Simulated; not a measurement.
# Optical response of ZnO

Zincite (ZnO), space group P6₃mc (No. 186); a = 3.249 Å and c = 5.206 Å. The response was computed with LDA, from independent transitions between the bands, on a mesh of 9 × 9 × 5 k-points, with Gaussian lines of 0.17 eV full width.

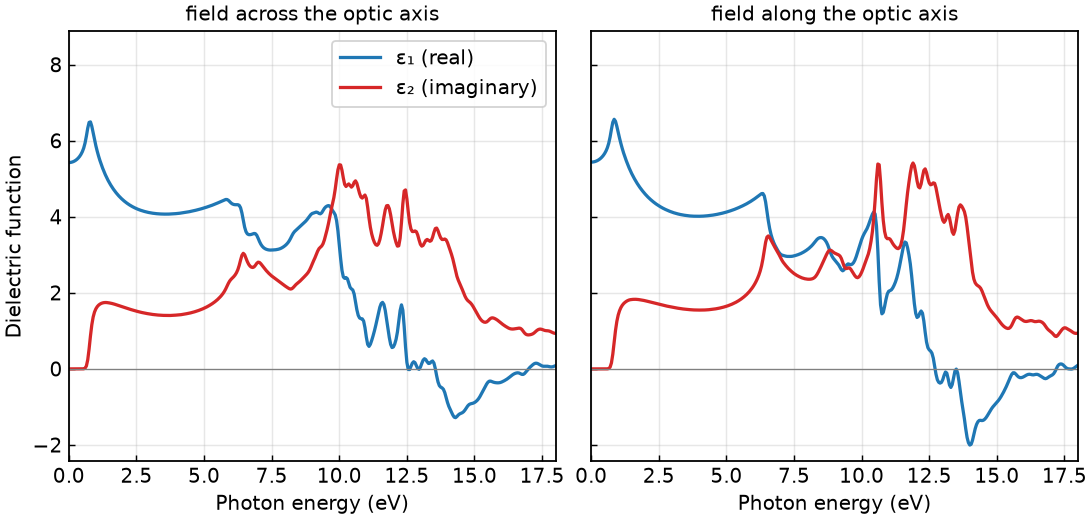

With the ions held still, the dielectric constant at zero frequency is 5.43 with the field across the optic axis; its root, 2.33, is the refractive index between the lattice vibrations and the gap. ε₂ is largest at 10.0 eV, where it reaches 5.37, with further clear peaks at 11.8, 12.4 and 13.6 eV. With the field along the optic axis, ε₁ starts from 5.44 (an index of 2.33). ε₂ is largest at 11.9 eV (5.41) and almost as large at 10.6 eV, with further clear peaks at 12.3 and 13.7 eV. ε₁ first turns negative at 12.7 eV. The smallest vertical gap on the mesh is 0.74 eV.

Weak waves in the curves can still stem from the k-mesh. Excitons are missing, so measured absorption is stronger near its onset. Local fields are left out too. The gap of LDA is as a rule too small: direct transitions that show just above it here may need more energy in the real crystal.

Cost of the run (SCF and optical response, LDA, ZnO, 4 atoms, k-mesh 8×8×5, cutoff 420 eV, dense mesh 9×9×5): 44 s of wall time on 4 threads of Arm Neoverse V1, shared host.
